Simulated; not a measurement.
## Run report: WS$_{2}$, single-point calculation (part 1 of 2)

WS$_{2}$ (slab, 24 atoms in the cell), computed with DFT PBEsol, scalar-relativistic, plane waves, PAW, no spin polarisation.

The structure derives from an entry of the Crystallography Open Database. It belongs to a series of runs on one base structure; here: field: 4.0. Figures and captions count atoms from 1; the log counts them from 0 in places.

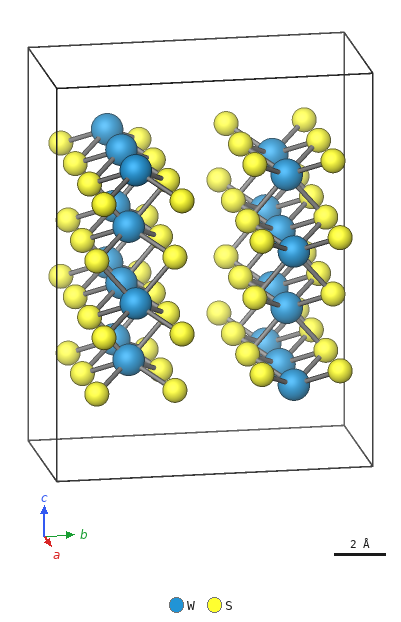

*The structure as given in the input (ball-and-stick view of the 2 × 1 repeat of the cell, with the vacuum cut short, seen slightly off an axis; bonded neighbours outside the cell are drawn too). An atom can appear more than once, as a periodic image.*

The input:
```yaml
crystal:
  lattice:
    - [3.1461313781, 0.0, 0.0]
    - [0.0, 12.6917314098, 0.0]
    - [0.0, 0.0, 24.0820989904]
  atoms:
    - { symbol: W, position: [0.0, 0.75, 0.3114346471] }
    - { symbol: S, position: [0.0, 0.373510883, 0.3114346471] }
    - { symbol: S, position: [0.0, 0.126489117, 0.3114346471] }
    - { symbol: W, position: [0.5, 0.25, 0.3491477177] }
    - { symbol: S, position: [0.5, 0.873510883, 0.3491477177] }
    - { symbol: S, position: [0.5, 0.626489117, 0.3491477177] }
    - { symbol: W, position: [0.5, 0.75, 0.4245738588] }
    - { symbol: S, position: [0.5, 0.373510883, 0.4245738588] }
    - { symbol: S, position: [0.5, 0.126489117, 0.4245738588] }
    - { symbol: W, position: [0.0, 0.25, 0.4622869294] }
    - { symbol: S, position: [0.0, 0.873510883, 0.4622869294] }
    - { symbol: S, position: [0.0, 0.626489117, 0.4622869294] }
    - { symbol: W, position: [0.0, 0.75, 0.5377130706] }
    - { symbol: S, position: [0.0, 0.373510883, 0.5377130706] }
    - { symbol: S, position: [0.0, 0.126489117, 0.5377130706] }
    - { symbol: W, position: [0.5, 0.25, 0.5754261412] }
    - { symbol: S, position: [0.5, 0.873510883, 0.5754261412] }
    - { symbol: S, position: [0.5, 0.626489117, 0.5754261412] }
    - { symbol: W, position: [0.5, 0.75, 0.6508522823] }
    - { symbol: S, position: [0.5, 0.373510883, 0.6508522823] }
    - { symbol: S, position: [0.5, 0.126489117, 0.6508522823] }
    - { symbol: W, position: [0.0, 0.25, 0.6885653529] }
    - { symbol: S, position: [0.0, 0.873510883, 0.6885653529] }
    - { symbol: S, position: [0.0, 0.626489117, 0.6885653529] }
basis:
  ecutwfc: 420
kpoints:
  mp_grid: { grid: [8, 2, 1] }
hamiltonian:
  xc: pbesol
scf:
  occupations: { method: gaussian, width: 0.05 }
  max_iter: 71
output:
  forces: true
  stress: true
  eigenvalues: true
efield:
  axis: 3
  dipole_correction: true
  ramp_width: 0.04
  amplitude: 4.0
```

Hardware: 2 threads of Intel Xeon (Granite Rapids), 16 GiB of memory available, shared host.

Command:
```bash
dft run input.yaml --threads 2 --pin off --max-ram 5120MiB --backend cpu --events-out ev --progress --plain --runs-dir out
```

Log:
```
Engine: dft, x86_64-unknown-linux-gnu
Pseudopotentials: kind: paw
Pseudopotential: W, paw, valence charge 14, recommended cutoff 420 eV (normal), W.paw
Pseudopotential: S, paw, valence charge 6, recommended cutoff 420 eV (normal), S.paw
Functional definition: PBEsol
  exchange = pbesol_x
  correlation = pbesol_c
Crystal: 24 atoms, lattice volume = 961.595 Å³
Basis set: ecut = 420 eV, 18829 PW (Γ), exchange–correlation on 48×180×324 points (8 copies of the dense FFT grid, shifted against one another)
Bands: 128, of which v1, the nominal top of the filled ones, is band 104 counted from 1 (103 counted from 0)
Symmetry: 4 space group operations
k-points: 10 of 16
Non-local potential: W, projectors of the file, l = 0: 3, l = 1: 2, l = 2: 2, l = 3: 1
Non-local potential: S, projectors of the file, l = 0: 2, l = 1: 2, l = 2: 2
PAW form: soft (Blöchl's): semilocal exchange-correlation on the pseudo side does not see the compensation charge
PAW frozen core: W, regenerated for the run's functional, and the local potential with it (the file was generated under x = pbe(κ = 0.804, μ = 0.2195149727645171), c = pbe(β = 0.06672455060314922))
PAW frozen core: S, regenerated for the run's functional, and the local potential with it (the file was generated under x = pbe(κ = 0.804, μ = 0.2195149727645171), c = pbe(β = 0.06672455060314922))
PAW one-centre angular grid: W, 590 points (default); XC on 64 Gauss nodes
PAW one-centre angular grid: S, 110 points (default); XC on 64 Gauss nodes
Initial density: superposition of atomic densities (neutral atoms: chi_scale 0, normalization atom, screened)
Initial wavefunctions: pseudopotential atomic-orbital guess
Functional: x = pbesol(κ = 0.804, μ = 0.12345679012345678), c = pbesol(β = 0.046)
SCF iter   1: F=—  HF=-96256.309820 eV  |F-HF|=—  |Δ(HF+E_count)|=         —  Δρ=3.83e-2  dr2=1.26e2  ethr=3.10e-3  p=11.871 e·Å  D=2.23e0 V/Å  ΔV_dip=-53.80 eV  dr2_dipole=5.11e1  V_vac-E_F(+/−)=27.23/4.25 eV  ⟨swp⟩=10.7  Hψ=7698  notcnv=0  defer=3
efield: sawtooth ramp at fractional position 0.9800 (placed from the atoms, in the widest stretch of the axis that holds none; the zero of the levels goes with the place), width 0.0400; the density the first Hamiltonian is built on has a dipole p = 11.871 e·Å; the dipole correction subtracts the counter field D = 2.23e0 V/Å, which shifts the + side's vacuum level by -53.80 eV against the − side's; the planar-averaged density in the ramp window peaks in size at 1.6e-2 e/Å³
preconditioner: auto → LDOS  [metal: Δε(μ)=0.044 eV  Ē_g=8.262 eV  σ=0.050 eV  W_gap=0.46  n_scr=130 (ndim 8)  ℏωp=14.4 eV  f_vac=0.457  D(μ)=10.07/eV (n_scr^D=42)  β→1.0]
SCF iter   2: F=—  HF=-96302.082436 eV  |F-HF|=—  |Δ(HF+E_count)|=    4.58e1  Δρ=8.68e-2  dr2=2.07e3  ethr=3.10e-3  p=8.821 e·Å  D=1.66e0 V/Å  ΔV_dip=-39.97 eV  dr2_dipole=1.70e3  V_vac-E_F(+/−)=27.63/-8.07 eV  ⟨swp⟩=15.9  Hψ=8724  notcnv=0  defer=182  recentre
SCF iter   3: F=—  HF=-96250.295449 eV  |F-HF|=—  |Δ(HF+E_count)|=    5.18e1  Δρ=2.60e-2  dr2=7.91e1  ethr=3.10e-3  p=11.795 e·Å  D=2.22e0 V/Å  ΔV_dip=-53.45 eV  dr2_dipole=4.79e1  V_vac-E_F(+/−)=26.79/3.53 eV  ⟨swp⟩=9.7  Hψ=5169  notcnv=0  defer=171
SCF iter   4: F=—  HF=-96246.174451 eV  |F-HF|=—  |Δ(HF+E_count)|=    4.12e0  Δρ=1.50e-2  dr2=2.36e1  ethr=3.10e-3  p=11.723 e·Å  D=2.21e0 V/Å  ΔV_dip=-53.13 eV  dr2_dipole=1.46e1  V_vac-E_F(+/−)=26.71/3.04 eV  ⟨swp⟩=7.1  Hψ=3180  notcnv=0  defer=182
SCF iter   5: F=—  HF=-96245.040541 eV  |F-HF|=—  |Δ(HF+E_count)|=    1.13e0  Δρ=9.09e-3  dr2=1.82e1  ethr=3.10e-3  p=11.542 e·Å  D=2.17e0 V/Å  ΔV_dip=-52.31 eV  dr2_dipole=1.48e1  V_vac-E_F(+/−)=26.67/2.31 eV  ⟨swp⟩=4.2  Hψ=2060  notcnv=0  defer=178
SCF iter   6: F=—  HF=-96244.054981 eV  |F-HF|=—  |Δ(HF+E_count)|=   9.86e-1  Δρ=6.12e-3  dr2=5.83e0  ethr=3.10e-3  p=11.304 e·Å  D=2.13e0 V/Å  ΔV_dip=-51.23 eV  dr2_dipole=3.87e0  V_vac-E_F(+/−)=26.86/1.52 eV  ⟨swp⟩=4.5  Hψ=1483  notcnv=0  defer=179
SCF iter   7: F=—  HF=-96243.463036 eV  |F-HF|=—  |Δ(HF+E_count)|=   5.92e-1  Δρ=9.24e-3  dr2=3.72e0  ethr=2.80e-3  p=10.939 e·Å  D=2.06e0 V/Å  ΔV_dip=-49.57 eV  dr2_dipole=4.91e-2  V_vac-E_F(+/−)=26.55/-0.16 eV  ⟨swp⟩=4.0  Hψ=1956  notcnv=0  defer=178
SCF iter   8: F=—  HF=-96243.629103 eV  |F-HF|=—  |Δ(HF+E_count)|=   1.66e-1  Δρ=9.88e-3  dr2=6.62e0  ethr=1.79e-3  p=10.615 e·Å  D=2.00e0 V/Å  ΔV_dip=-48.11 eV  dr2_dipole=1.35e0  V_vac-E_F(+/−)=26.35/-1.57 eV  ⟨swp⟩=4.5  Hψ=2017  notcnv=0  defer=179
SCF iter   9: F=—  HF=-96243.299482 eV  |F-HF|=—  |Δ(HF+E_count)|=   3.30e-1  Δρ=4.44e-3  dr2=2.03e0  ethr=1.79e-3  p=10.662 e·Å  D=2.01e0 V/Å  ΔV_dip=-48.32 eV  dr2_dipole=1.27e0  V_vac-E_F(+/−)=26.34/-1.35 eV  ⟨swp⟩=3.7  Hψ=1667  notcnv=0  defer=175
SCF iter  10: F=—  HF=-96243.371953 eV  |F-HF|=—  |Δ(HF+E_count)|=   7.25e-2  Δρ=5.84e-3  dr2=4.01e0  ethr=9.77e-4  p=10.829 e·Å  D=2.04e0 V/Å  ΔV_dip=-49.07 eV  dr2_dipole=2.27e0  V_vac-E_F(+/−)=26.35/-0.64 eV  ⟨swp⟩=4.6  Hψ=1906  notcnv=0  defer=173
SCF iter  11: F=—  HF=-96243.293515 eV  |F-HF|=—  |Δ(HF+E_count)|=   7.84e-2  Δρ=4.74e-3  dr2=2.39e0  ethr=9.77e-4  p=10.758 e·Å  D=2.02e0 V/Å  ΔV_dip=-48.75 eV  dr2_dipole=1.25e0  V_vac-E_F(+/−)=26.36/-0.90 eV  ⟨swp⟩=2.3  Hψ=1643  notcnv=0  defer=173
SCF iter  12: F=—  HF=-96243.223452 eV  |F-HF|=—  |Δ(HF+E_count)|=   7.01e-2  Δρ=1.59e-3  dr2=1.92e-1  ethr=9.77e-4  p=10.688 e·Å  D=2.01e0 V/Å  ΔV_dip=-48.43 eV  dr2_dipole=7.32e-2  V_vac-E_F(+/−)=26.33/-1.20 eV  ⟨swp⟩=2.3  Hψ=1379  notcnv=0  defer=178
SCF iter  13: F=—  HF=-96243.218868 eV  |F-HF|=—  |Δ(HF+E_count)|=   4.58e-3  Δρ=9.87e-4  dr2=8.52e-2  ethr=9.21e-5  p=10.683 e·Å  D=2.01e0 V/Å  ΔV_dip=-48.41 eV  dr2_dipole=3.70e-2  V_vac-E_F(+/−)=26.34/-1.22 eV  ⟨swp⟩=2.9  Hψ=1694  notcnv=0  defer=183
SCF iter  14: F=—  HF=-96243.217890 eV  |F-HF|=—  |Δ(HF+E_count)|=   9.78e-4  Δρ=8.91e-4  dr2=8.11e-2  ethr=4.09e-5  p=10.693 e·Å  D=2.01e0 V/Å  ΔV_dip=-48.46 eV  dr2_dipole=4.39e-2  V_vac-E_F(+/−)=26.33/-1.19 eV  ⟨swp⟩=2.1  Hψ=1511  notcnv=0  defer=183
SCF iter  15: F=—  HF=-96243.217400 eV  |F-HF|=—  |Δ(HF+E_count)|=   4.91e-4  Δρ=6.35e-4  dr2=4.22e-2  ethr=3.90e-5  p=10.692 e·Å  D=2.01e0 V/Å  ΔV_dip=-48.45 eV  dr2_dipole=2.30e-2  V_vac-E_F(+/−)=26.34/-1.19 eV  ⟨swp⟩=1.4  Hψ=1392  notcnv=0  defer=183
SCF iter  16: F=—  HF=-96243.216796 eV  |F-HF|=—  |Δ(HF+E_count)|=   6.03e-4  Δρ=1.48e-4  dr2=1.60e-3  ethr=2.03e-5  p=10.689 e·Å  D=2.01e0 V/Å  ΔV_dip=-48.44 eV  dr2_dipole=9.73e-4  V_vac-E_F(+/−)=26.34/-1.20 eV  ⟨swp⟩=1.4  Hψ=1269  notcnv=0  defer=183
SCF iter  17: F=—  HF=-96243.217094 eV  |F-HF|=—  |Δ(HF+E_count)|=   2.98e-4  Δρ=1.86e-4  dr2=1.12e-3  ethr=7.69e-7  p=10.687 e·Å  D=2.01e0 V/Å  ΔV_dip=-48.43 eV  dr2_dipole=1.86e-7  V_vac-E_F(+/−)=26.34/-1.20 eV  ⟨swp⟩=2.7  Hψ=2048  notcnv=0  defer=183
SCF iter  18: F=—  HF=-96243.216978 eV  |F-HF|=—  |Δ(HF+E_count)|=   1.16e-4  Δρ=7.44e-5  dr2=1.93e-4  ethr=5.41e-7  p=10.686 e·Å  D=2.01e0 V/Å  ΔV_dip=-48.43 eV  dr2_dipole=7.11e-5  V_vac-E_F(+/−)=26.34/-1.21 eV  ⟨swp⟩=2.4  Hψ=1658  notcnv=0  defer=183
SCF iter  19: F=—  HF=-96243.216971 eV  |F-HF|=—  |Δ(HF+E_count)|=   6.95e-6  Δρ=7.09e-5  dr2=4.75e-4  ethr=9.28e-8  p=10.687 e·Å  D=2.01e0 V/Å  ΔV_dip=-48.43 eV  dr2_dipole=2.44e-4  V_vac-E_F(+/−)=26.34/-1.20 eV  ⟨swp⟩=2.9  Hψ=2025  notcnv=0  defer=183  recentre
SCF iter  20: F=—  HF=-96243.216960 eV  |F-HF|=—  |Δ(HF+E_count)|=   1.09e-5  Δρ=2.19e-5  dr2=1.66e-5  ethr=9.28e-8  p=10.686 e·Å  D=2.01e0 V/Å  ΔV_dip=-48.43 eV  dr2_dipole=4.31e-7  V_vac-E_F(+/−)=26.34/-1.21 eV  ⟨swp⟩=2.7  Hψ=1914  notcnv=0  defer=183
SCF iter  21: F=—  HF=-96243.217345 eV  |F-HF|=—  |Δ(HF+E_count)|=   3.85e-4  Δρ=9.27e-6  dr2=2.16e-6  ethr=7.96e-9  p=10.686 e·Å  D=2.01e0 V/Å  ΔV_dip=-48.43 eV  dr2_dipole=1.58e-7  V_vac-E_F(+/−)=26.34/-1.21 eV  ⟨swp⟩=3.0  Hψ=2077  notcnv=0  defer=183
SCF iter  22: F=—  HF=-96243.217345 eV  |F-HF|=—  |Δ(HF+E_count)|=   4.38e-7  Δρ=4.71e-6  dr2=7.23e-7  ethr=1.04e-9  p=10.686 e·Å  D=2.01e0 V/Å  ΔV_dip=-48.43 eV  dr2_dipole=1.71e-7  V_vac-E_F(+/−)=26.34/-1.21 eV  ⟨swp⟩=3.0  Hψ=2217  notcnv=0  defer=183
SCF iter  23: F=—  HF=-96243.217345 eV  |F-HF|=—  |Δ(HF+E_count)|=   1.86e-7  Δρ=3.07e-6  dr2=2.71e-7  ethr=3.47e-10  p=10.686 e·Å  D=2.01e0 V/Å  ΔV_dip=-48.43 eV  dr2_dipole=2.03e-11  V_vac-E_F(+/−)=26.34/-1.21 eV  ⟨swp⟩=2.4  Hψ=1860  notcnv=0  defer=183
SCF iter  24: F=-96243.217345 eV  HF=-96243.217345 eV  |F-HF|=3.75e-8  |Δ(HF+E_count)|=   1.25e-7  Δρ=1.63e-6  dr2=5.06e-8  ethr=4.81e-11  p=10.686 e·Å  D=2.01e0 V/Å  ΔV_dip=-48.43 eV  dr2_dipole=1.64e-9  V_vac-E_F(+/−)=26.34/-1.21 eV  ⟨swp⟩=25.6  Hψ=11841  notcnv=0
WARN: efield: at this solve's end the planar-averaged density reaches 3.34e-3 e/Å³ inside the ramp window [0.9385, 0.1654] (bound 1e-5 e/Å³); the window's nearer edge stands 3.52 Å from this solve's nearest atom along the axis. Its free energy, forces, stress, dipole, levels and responses can be off, and this figure does not tell by how much. The cell may have no vacuum along `efield.axis`. A short vacuum, a low `basis.ecutwfc` or `basis.ecutrho_ratio` and negative occupations (`scf.occupations.method`) can put density there. See the manual's quickstart, § The vacuum guard
SCF 1 converged in 24 iterations: F = -96243.217345 eV  dr2 = 5.06e-8
  greatest PAW one-centre occupation: 1.000 electrons in one spin orbital (limit 2), on the W atom at site 3 (counted from 0), in its partial waves of l = 0
```

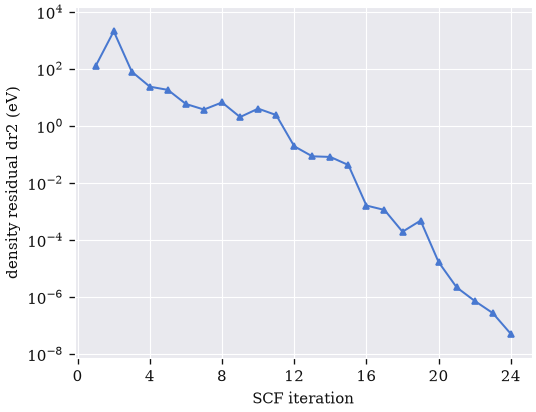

*Convergence of the self-consistent field: density residual dr2 against the SCF iteration.*

The residual falls unevenly and jumps up by a factor of two or more 2 times on the way down.

```
SCF converged after 24 iterations
Free energy (F): -96243.217345 eV
Harris-Foulkes:  -96243.217345 eV  (|F-HF|=3.75e-8)
Internal energy: -96243.189390 eV  (E = F + TS)
E sigma→0 (E₀):  -96243.203368 eV
Entropy (-TS):   -0.027955 eV (-1.165 meV/atom)
Fermi energy:    1.193366 eV
Dipole field:    D = 2.010942 V/Å  (p = 10.686361 e·Å, saw-weighted, corrected)
Work function:   not extracted (applied field tilts the vacuum); planar V_es + V_field profile in the machine report
Levels:          The Fermi level and band energies are counted from a zero that moves with the ramp; work functions are not
Vacuum region:   at the solve's end the planar-averaged density reaches 3.34e-3 e/Å³ inside the ramp window [0.9385, 0.1654] (bound 1e-5 e/Å³)
--- Per-component energies (eV) ---
  E_band       = -3585.119481
  E_kinetic    = 5305.981856
  E_local      = -134498.973320  (includes V_loc(G=0)·N_el)
  E_nonlocal   = 486.582172
  E_hartree    = 64768.831107
  E_xc         = -3651.533435
  E_vxc        = -3295.999865  (∫ρ·V_xc dr)
  E_paw        = -76835.900065  (= ΣΔE_a)
  E_vpaw       = -1099.095646  (= ΣTr[D̂ρ^β])
  E_aug_tail   = -0.000519  (compensation charges beyond the density's cutoff)
  E_efield     = -32.000621  (sawtooth field / dipole correction)
  E_vefield    = -21.255797  (∫n·V_field dr)
  E_ewald      = 48211.057909
  E_core_change = 2.765526  (= ΣΔE_core)
  E_smearing   = -0.027955  (= −TS)
  E_closure    = -0.000000  (closes the sum)
  Σ components = -96243.217345   (vs F -96243.217345, Δ=0.00e0)
```

Cost: the PBEsol single point behind this (24 atoms in its input) took 93 s of wall time on 2 threads of Intel Xeon 6975P-C (Granite Rapids). The machine was shared, so the time is rough. The program was a development build.
